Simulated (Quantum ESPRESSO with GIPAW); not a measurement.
# Parts of the ¹⁹F shielding in ScF₃

ScF₃ in the orthorhombic space group Pnma. GIPAW with PBEsol, as programmed for Quantum ESPRESSO, gave the shielding tensors, after the atoms had been relaxed in the given cell. The method adds up four parts: the currents of the core electrons, of the valence electrons as smooth waves, and two corrections for what these waves miss close to the nucleus, one diamagnetic and one paramagnetic.

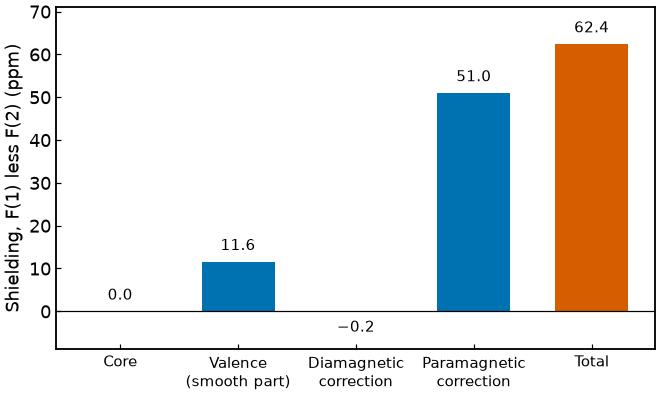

| site | neighbours | core | valence | diamagnetic corr. | paramagnetic corr. | shielding (ppm) |
| --- | --- | --- | --- | --- | --- | --- |
| F(2) | two Sc at 1.99 to 2.02 Å | 305.8 | 38.1 | 43.3 | −369.8 | 17.4 |
| F(1) | two Sc at 2.08 to 2.14 Å | 305.8 | 49.7 | 43.1 | −318.8 | 79.8 |

F(1) is shielded by 62.4 ppm more than F(2). Most of this, 51.0 ppm, comes from the paramagnetic correction. The core part is that of the free atom and so the same on both. The paramagnetic part depends on how easily the field mixes filled with empty states around the atom, which is where neighbours and bonds tell. NMR of ScF₃ has been measured on another structure (Pm3̄m).

Values given without a source come from calculations.

Measured cost of this study's runs, whether or not they are used above (PBEsol, ScF3, 16 atoms, k-mesh 3×3×3, cutoff 60 Ry), all on 4 MPI ranks of Arm Neoverse V1, shared host:

| program | run | wall time |
| --- | --- | --- |
| Quantum ESPRESSO | SCF | 2.4 min |
| Quantum ESPRESSO's gipaw.x | NMR shieldings | 22 min |

Each time is that of one step. Some steps read the files of earlier runs, which need not all be listed here.

[This study's Quantum ESPRESSO runs used a patched development version (8.0dev).]
